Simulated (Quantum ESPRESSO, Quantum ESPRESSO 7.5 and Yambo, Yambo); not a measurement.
# WO3 (P4/nmm): Bethe-Salpeter spectra with Yambo

Aim: follow the lowest exciton of WO3 (P4/nmm) as the mesh is refined.

Method: PBEsol and many-body steps on it, plane waves, in Quantum ESPRESSO 7.5 and Yambo 5.3.0.

The database entry behind the starting cell lists a temperature of 1200 K, so it need not match the best structure at ambient conditions.

## 1. The starting structure

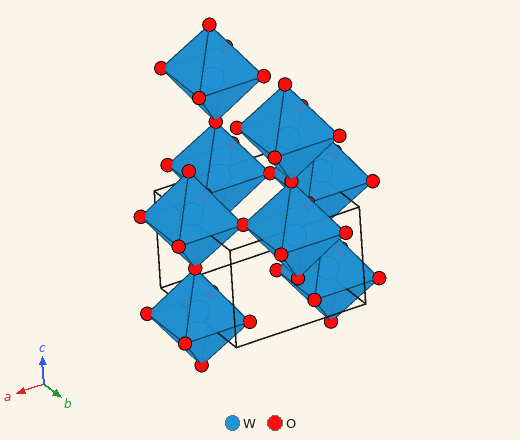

Start, viewed from a free direction; tungsten blue, oxygen red. 1×1×2 cells are drawn. Some periodic images of atoms are drawn too.

Geometry: measured (diffraction); atoms relaxed with PBEsol. The runs that relaxed it are not among those shown. Spin-orbit coupling is left out unless a step names it.

## 2. Empty states on the mesh, 2×2×4 mesh, 195 bands

This step: Quantum ESPRESSO 7.5; DFT, PBEsol, plane waves, norm-conserving pseudopotentials.

The sums over transitions need many empty states on a uniform mesh; this step solves for them.

The input, pw.in:

```
&control
  calculation = 'nscf'
  prefix = 'x'
  outdir = 'o'
  pseudo_dir = 'pseudo'
/
&system
  ibrav = 0
  nat = 8
  ntyp = 2
  ecutwfc = 72.0
  nbnd = 195
  force_symmorphic = .true.
/
&electrons
  conv_thr = 1e-9
  electron_maxstep = 80
  diago_full_acc = .true.
  diago_thr_init = 5e-6
/
ATOMIC_SPECIES
  W 183.84 W.upf
  O 15.999 O.upf
CELL_PARAMETERS angstrom
  5.3031000000 0.0000000000 0.0000000000
  0.0000000000 5.3031000000 0.0000000000
  0.0000000000 0.0000000000 3.9348000000
ATOMIC_POSITIONS crystal
  W 0.5000000000 0.0000000000 0.9345069665
  W 0.0000000000 0.5000000000 0.0654930335
  O 0.2500000000 0.7500000000 0.0000000000
  O 0.7500000000 0.7500000000 0.0000000000
  O 0.7500000000 0.2500000000 0.0000000000
  O 0.2500000000 0.2500000000 0.0000000000
  O 0.5000000000 0.0000000000 0.4894720583
  O 0.0000000000 0.5000000000 0.5105279417
K_POINTS automatic
  2 2 4 0 0 0
```

Command:

```
$ OMP_NUM_THREADS=1 mpirun -n 4 pw.x -nk 4 -in pw.in > pw.out
```

Output:

```text
Program PWSCF v.7.5 starts

     This program is part of the open-source Quantum ESPRESSO suite
     for quantum simulation of materials; please cite
         "P. Giannozzi et al., J. Phys.:Condens. Matter 21 395502 (2009);
         "P. Giannozzi et al., J. Phys.:Condens. Matter 29 465901 (2017);
         "P. Giannozzi et al., J. Chem. Phys. 152 154105 (2020);
     in publications or presentations arising from this work. More details at

     Atomic positions and unit cell read from directory:
     o/x.save/

     Message from routine setup:
[...]
k = 0.0000 0.0000-0.6739 (  7740 PWs)   bands (ev):

[...]
33.7058  33.7436  34.2085  34.2085  34.2664  34.2784  34.9987  34.9987
     [... 13 further rows ...]
    72.6194  73.6642  73.6731  74.4160  74.5078  74.7484  75.0354  75.0354
    75.1481  75.8320  76.0586

          k = 0.0000-0.5000 0.0000 (  7692 PWs)   bands (ev):

     [... further k-points ...]

     highest occupied, lowest unoccupied level (ev):     6.0193    6.6051

     XML data file, pseudopotentials, collected wavefunctions

=------------------------------------------------------------------------------=
   JOB DONE.
=------------------------------------------------------------------------------=
```

It took 66 s on 4 MPI ranks of Arm Neoverse V1, shared host; peak memory 0.78 GiB.

This step gave:

```
gap                                                           : 0.5858 eV
k of the valence top                                          : 0, 0, -0.5
k of the conduction bottom                                    : 0, 0, 0
least direct gap                                              : 0.5936 eV
k points computed                                             : 9
lowest point of the top converged band, above the valence top : 69.0174 eV
```

On this mesh the gap is 0.586 eV.

The density comes from a self-consistent run that is not shown.

## 3. Conversion and set-up

This step: Yambo 5.3.0; conversion and set-up on PBEsol, plane waves, norm-conserving pseudopotentials.

The states are converted to the many-body program's format and the q mesh is built.

Command:

```
$ (cd o/x.save; p2y > p2y.log; mv SAVE ../..); yambo > setup.log
```

Output:

```text
 Yambo, version 5.3.0

 [02] CORE Variables Setup
 =========================

  [02.01] Unit cells
  ==================

  Cell kind             :  Unknown
  Atoms in the cell     :  W  O
  number of W  atoms    :  2
  number of O  atoms    :   6

  List of atomic masses
  Mass of W     :  183.8400
  Mass of O     :  15.99900

  List of atomic coordinates    : [cc]
  W1       :  5.010703  0.000000  6.948708  order 1
  W2       :  0.000000  5.010703  0.486986  order 2
  O1       :  2.505352  7.516055  0.000000  order 3
  O2       :  7.516055  7.516055  0.000000  order 4
[...]
==========================================

 IBZ Q-points                                      :   9
 BZ  Q-points                                      :  16

 K/Q-points units:
 rlu = crystal or reduced units; cc = cartesian coordinates; iku = interal k-units

 Q [1]          [rlu]:  0.000000  0.000000  0.000000
 Q [2]          [rlu]:  0.000000  0.000000  0.250000
 Q [3]          [rlu]:  0.000000  0.000000 -0.500000
[...]
Q [8]          [rlu]: -0.500000 -0.500000  0.250000
 Q [9]          [rlu]: -0.500000 -0.500000 -0.500000

  [03.01] X indexes
  =================

   [03.01.01] Sigma indexes
   ========================

 [06] Game Over & Game summary
```

## 4. Screening and self-energy, 2×2×4 mesh, 195 bands, screening to 122.5 eV

G0W0 replaces the xc potential by the self-energy, built once from these orbitals. Only a window of levels is corrected, while the sums run over the empty bands that the input names.

This step: G0W0 on PBEsol, plane waves, norm-conserving pseudopotentials.

The input, gw1.in:

```
HF_and_locXC
gw0
dyson
ppa
em1d
rim_cut
RandQpts= 1000000
RandGvec= 1 RL
EXXRLvcs= 72 Ry
VXCRLvcs= 288 Ry
Chimod= "HARTREE"
% BndsRnXp
 1 | 195 |
%
NGsBlkXp= 9 Ry
% LongDrXp
 1 | 1 | 1 |
%
% GbndRnge
 1 | 195 |
%
DysSolver= "n"
ExtendOut
PPAPntXp= 27.21138 eV
% QPkrange
 1 | 9 | 22 | 38 |
%
```

Command:

```
$ OMP_NUM_THREADS=1 mpirun -n 4 yambo -F gw1.in -J gw1 -C gw1 > gw1.log
```

Output:

```text
 Yambo, version 5.3.0

 [02] CORE Variables Setup
 =========================

  [... cell, symmetries and grids as in the set-up ...]

  [02.05] Energies & Occupations
  ==============================

  [X] === General ===
  [X] Electronic Temperature                        :  0.000000  0.000000 [eV K]
  [X] Bosonic    Temperature                        :  0.000000  0.000000 [eV K]
  [X] Finite Temperature mode                       : no
  [X] El. density                                   :  0.57836E+24 [cm-3]
[...]
Sx RL components                                 :   7725

   QP @ state[ 1 ] K range                          :   1   9
   QP @ state[ 1 ] b range                          :   22   38
   GF energies kind                                 : Perdew, Burke & Ernzerhof SOL(X)+Perdew, Burke & Ernzerhof SOL(C)
   GF WF`s kind                                     : Perdew, Burke & Ernzerhof SOL(X)+Perdew, Burke & Ernzerhof SOL(C)
   Xs energies kind                                 : Perdew, Burke & Ernzerhof SOL(X)+Perdew, Burke & Ernzerhof SOL(C)
   Xs WF`s kind                                     : Perdew, Burke & Ernzerhof SOL(X)+Perdew, Burke & Ernzerhof SOL(C)

 [11] Game Over & Game summary
```

Numbers from this step:

| Item | Value |
| --- | --- |
| G0W0 gap on the mesh | 1.712 eV |
| starting gap on the mesh | 0.5858 eV |
| k of the valence top | 0, 0, -0.5 |
| k of the conduction bottom | 0, 0, 0 |
| least direct G0W0 gap on the computed points | 1.721 eV |

The gap on the mesh goes from 0.59 eV to 1.71 eV, a correction of +1.13 eV.

The gap opens by 1.126 eV; the next steps shift the empty bands rigidly by 1.128 eV.

## 5. Excitons

Optical absorption needs the electron-hole interaction, solved here in a basis of vertical transitions on the mesh.

This step: Bethe-Salpeter equation on PBEsol with a scissors shift, plane waves, norm-conserving pseudopotentials.

The input, bse3.in:

```
optics
bss
bse
em1s
dipoles
rim_cut
RandQpts= 1000000
RandGvec= 1 RL
Chimod= "HARTREE"
BSKmod= "SEX"
BSEmod= "resonant"
BSSmod= "d"
BSENGexx= 30 Ry
BSENGBlk= 6 Ry
% BSEQptR
 1 | 1 |
%
% BSEBands
 17 | 40 |
%
% BEnRange
 0 | 7 | eV
%
% BDmRange
 0.1 | 0.1 | eV
%
BEnSteps= 141
% BLongDir
 1 | 0 | 0 |
%
% BndsRnXs
 1 | 107 |
%
NGsBlkXs= 6 Ry
% LongDrXs
 1 | 1 | 1 |
%
% KfnQP_E
 1.128 | 1.0 | 1.0 |
%
WRbsWF
```

Command:

```
$ OMP_NUM_THREADS=1 mpirun -n 4 yambo -F bse3.in -J bse3 -C bse3 > bse3.log
```

Output:

```text
 Yambo, version 5.3.0

 [02] CORE Variables Setup
 =========================

  [... cell, symmetries and grids as in the set-up ...]

  [02.05] Energies & Occupations
  ==============================

  [X] === General ===
  [X] Electronic Temperature                        :  0.000000  0.000000 [eV K]
  [X] Bosonic    Temperature                        :  0.000000  0.000000 [eV K]
  [X] Finite Temperature mode                       : no
  [X] El. density                                   :  0.57836E+24 [cm-3]
  [X] Fermi Level                                   :  6.019309 [eV]

  [X] === Gaps and Widths ===
  [X] Conduction Band Min                           :  0.585794 [eV]
  [X] Valence Band Max                              :  0.000000 [eV]
  [X] Filled Bands                                  :   32
  [X] Empty Bands                                   :   33  195
  [X] Direct Gap                                    :  0.593576 [eV]
  [X] Direct Gap localized at k                     :  1
  [X] Indirect Gap                                  :  0.585794 [eV]
  [X] Indirect Gap between kpts                     :  3  1
  [X] Last valence band width                       :  1.413550 [eV]
  [X] 1st conduction band width                     :  3.319761 [eV]

 [03] Transferred momenta grid and indexing
 ==========================================

 [BZ sampling] Q-grid is User defined and/or read from the database

 IBZ Q-points                                      :   9
 BZ  Q-points                                      :  16

 K/Q-points units:
 rlu = crystal or reduced units; cc = cartesian coordinates; iku = interal k-units

 Q [1]          [rlu]:  0.000000  0.000000  0.000000
 Q [2]          [rlu]:  0.000000  0.000000  0.250000
 Q [3]          [rlu]:  0.000000  0.000000 -0.500000
 Q [4]          [rlu]:  0.000000 -0.500000  0.000000
 Q [5]          [rlu]:  0.000000 -0.500000  0.250000
 Q [6]          [rlu]:  0.000000 -0.500000 -0.500000
 Q [7]          [rlu]: -0.500000 -0.500000  0.000000
 Q [8]          [rlu]: -0.500000 -0.500000  0.250000
 Q [9]          [rlu]: -0.500000 -0.500000 -0.500000

  [03.01] X + BSE indexes
  =======================

   [03.01.01] Sigma indexes
   ========================

 [04] Coloumb potential Random Integration (RIM)
 ===============================================

  [04.01] RIM initialization
  ==========================

  * Diagonal components only detected *

  8 x (sBL volume)        :  0.166085 [a.u.]
  sBZ random points       :  1000000
  Points outside the sBZ  :   7992674
  RL volume               :  0.332170 [a.u.]
  Integrated volume       :  0.332475 [a.u.]

  [04.02] RIM integrals
  =====================

  Gamma point sphere radius             :  0.099707 [a.u.]
  Points outside the sphere             :   799898
  [Int_sBZ(q=0) 1/q^2]*(Vol_sBZ)^(-1/3) =:  7.541583
                                 should be <:  7.795600

  Summary of Coulomb integrals for non-metallic bands |Q|[au] RIM/Bare

  Q [1] 0.100000E-4 0.967415 * Q [2] 0.211251 0.870787
  Q [4] 0.313488 1.110388 * Q [5] 0.378023 1.048820
  Q [3] 0.422502 0.969869 * Q [7] 0.443339 1.078536
  Q [8] 0.491097 1.046251 * Q [6] 0.526101 1.005516
  Q [9] 0.612419 1.013772

 [WARNING] [Xs] User bands 1-107 break level degeneracy

 [05] External/Internal QP corrections
 =====================================

 [QP_apply] Action to be applied: USER defined scissor

  [05.01]  QP corrections report
  ==============================

  [K+QP] === General ===
  [K+QP] Electronic Temperature                     :  0.000000  0.000000 [eV K]
  [K+QP] Bosonic    Temperature                     :  0.000000  0.000000 [eV K]
  [K+QP] Finite Temperature mode                    : no
  [K+QP] El. density                                :  0.57836E+24 [cm-3]
  [K+QP] Fermi Level                                :  0.000000 [eV]

  [K+QP] === Gaps and Widths ===
  [K+QP] Conduction Band Min                        :  1.713794 [eV]
  [K+QP] Valence Band Max                           :  0.000000 [eV]
  [K+QP] Filled Bands                               :   32
  [K+QP] Empty Bands                                :   33  195
  [K+QP] Direct Gap                                 :  1.721576 [eV]
  [K+QP] Direct Gap localized at k                  :  1
  [K+QP] Indirect Gap                               :  1.713794 [eV]
  [K+QP] Indirect Gap between kpts                  :  3  1
  [K+QP] Last valence band width                    :  1.413550 [eV]
  [K+QP] 1st conduction band width                  :  3.319761 [eV]

  [coarse-grid] Minimum Bare Gap        [ev]:  0.585794
  [coarse-grid] Minimum Gap Correction  [ev]:  1.128000

  Eqp @ K [1]
  -74.70809 -74.70690 -39.03598 -39.03185 -39.00910 -39.00910 -38.93277 -38.93277
  -18.41412 -17.61609 -17.58208 -17.42144 -16.34237 -16.34237  -7.24598  -6.94007
  -5.697952 -4.109882 -4.109882 -3.306630 -2.944853 -2.944853 -2.720244 -2.720244
  -2.562282 -1.605598 -1.605598 -1.497949 -1.241279 -1.161473 -1.161473 -0.007782
   1.713794  2.627583  2.627583  6.062061  6.086071  6.086071  6.614956  6.735855
    7.57159   7.83798  11.68674  13.32418  13.32418  13.57069  14.94747  15.12078
[...]
Eqp @ K [2]
[...]
Eqp @ K [3]
[...]
Eqp @ K [4]
[...]
Eqp @ K [5]
[...]
[... 3 further k-points ...]
  Eqp @ K [9]
[...]
11.57165  11.57165  12.46413  12.46413  13.34707  13.34707  13.69851  13.69851
   15.95143  15.95143  16.11523  16.11523  17.72052  17.72052  18.89979  18.89979
   19.52807  19.52807  20.62294  20.62294  23.42743  23.42743  23.83481  23.83481

 [06] Dipoles
 ============

  [06.01] Setup: observables and procedures
  =========================================

  [WARNING] [x,Vnl] slows the Dipoles computation. To neglect it rename the ns.kb_pp file

  [WARNING] [r,Vnl^pseudo] included in position and velocity dipoles.

  [WARNING] In case H contains other non local terms, these are neglected

 [07] Static Dielectric Matrix
 =============================

 [WR./bse3//ndb.em1s]------------------------------------------------------------
  Brillouin Zone Q/K grids (IBZ/BZ)                :   9  16   9  16
  RL vectors                                       :   9341 [WF]
  Coulomb cutoff potential                         : none
  Electronic Temperature                           :  0.000000 [K]
  Bosonic    Temperature                           :  0.000000 [K]
  Static diel. fun.  energies                      : Perdew, Burke & Ernzerhof SOL(X)+Perdew, Burke & Ernzerhof SOL(C)
  wavefunctions                                    : Perdew, Burke & Ernzerhof SOL(X)+Perdew, Burke & Ernzerhof SOL(C)
  Global Gauge                                     : length
  X matrix size                                    :  185
  X band range                                     :    1  107
  X e/h energy range                               : -1.000000 -1.000000 [eV]
  X Time ordering                                  : T
  X Hxc Kernel                                     : HARTREE
  X Drude frequency                                :  0.000000  0.000000
  X poles                                          :  100.0000 [o/o]
  RL vectors in the sum                            :   9341
  [r,Vnl] included                                 : yes
  Field direction                                  :  0.577350E-5  0.577350E-5  0.577350E-5
  BZ energy Double Grid                            : no
  BZ energy DbGd points                            : 0
  BZ Q point size factor                           : -1.000000
  X Optical Averaged directions                    : none

 [08] Bethe Salpeter Equation driver
 ===================================

  [08.01] Bethe Salpeter Equation @q1
  ===================================

   [08.01.01] Transition pre-analysis @q1
   ======================================

   [08.01.02] Transition Groups build-up @q1
   =========================================

   [BSK] Transition groups (total):  18
   [BSK] Size (resonant):  2048
   [BSK]         (total):  2048
   [BSK] N. of matrices :  1

   [08.01.03] Loading Dipoles @q1
   ==============================

   [08.01.04] Independent Particles properties @q1
   ===============================================

   ==========================================================

   [BSE] Exchange components :  2109
   [BSE] Correlation components :   185   653

    [08.01.05.01] Screened interaction header I/O
    =============================================

    [08.01.05.02] Main kernel loop
    ==============================

    [08.01.05.03] Wave-Function Phases
    ==================================

    [BSE] WF phases found       :  33.56481 [o/o]

   [08.01.06] BSE solver(s) @q1
   ============================

   [08.01.07] Diago Solver @q1
   ===========================

 [11] Game Over & Game summary
```

This step gave:

| Item | Value |
| --- | --- |
| transitions in the window | 2048 |
| direct gap of the transition levels | 1.722 eV |
| lowest state | 1.036 eV |
| first strong exciton (over a fiftieth of the strongest listed) | 1.702 eV |
| binding of the lowest state below the direct gap | 0.6851 eV |
| Coulomb term of one mesh cell | 0.2721 eV |

The lowest state lies at 1.036 eV, 0.685 eV under the direct gap.

Lines within 3 meV are set at the lowest of them, and the highest group, which the list may cut short, is left out; lines within 3 meV are set at the lowest of them, and the highest group, which the list may cut short, is left out. Exciton lines, with heights relative to the strongest:

```tsv
position (eV)	lines merged	strength, relative
1.036	1	0.0
1.572	2	0.0
1.702	2	3.9
1.712	1	0.0
2.211	2	100
2.356	2	0.3
2.389	2	0.0
2.400	1	0.0
2.469	2	0.0
2.731	2	0.0
2.742	2	0.0
2.873	2	0.0
2.888	1	0.0
```

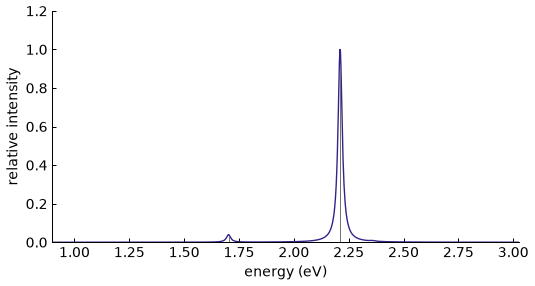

The exciton spectrum, broadened with Lorentzians of width 0.023 eV; bars mark the lines.

The ε₂ has structure finer than the step of the table below, so its rows give means over 0.25 eV, whole bins alone (the curve runs from 0 to 7 eV). Peaks (eV: height): BSE 2.200: 87.3, 3.600: 15.5, 4.900: 14.8; no electron-hole interaction 2.900: 80.7, 5.300: 17.1.

Field along x; broadening 0.1 eV; transition window only. Limits: finite bands, cutoff and mesh; no spin-orbit coupling; coarse k mesh. Table of ε₂ by photon energy; means over each step:

```tsv
photon energy (eV)	BSE	no electron-hole interaction
0.25	0.296	0.166
0.50	0.382	0.200
0.75	0.517	0.245
1.00	0.750	0.310
1.25	1.22	0.408
1.50	2.76	0.572
1.75	6.71	0.938
2.00	21.6	2.06
2.25	60.0	2.70
2.50	11.8	7.72
2.75	3.66	37.5
3.00	2.65	43.1
3.25	2.96	7.39
3.50	9.59	3.27
3.75	12.5	5.07
4.00	9.32	7.31
4.25	3.21	7.69
4.50	6.98	4.39
4.75	11.5	2.93
5.00	11.0	5.35
5.25	8.28	13.8
5.50	5.21	13.5
5.75	3.82	8.95
6.00	2.36	5.79
6.25	1.28	6.76
6.50	1.39	4.68
6.75	2.03	2.92
```

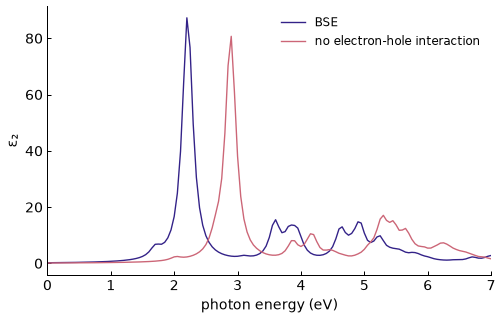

ε₂ against photon energy.

[end of part 1 of 4]

[Paths, hosts, dates, memory and timing lines, banners, echoed tables and standing remarks are left out of the program output.]

[Logs are printed without paths, hosts, clocks, repeated set-up lines and the standing remarks that a program may print on its own settings, such as how far it seeks lower states.]

[Runs of the session that timed out or met a known fault of the program may be left out.]

[Hosts, paths, dates, database ids (printed as entryN), source tags and the programs' standing remarks are cut or masked in the printed files.]
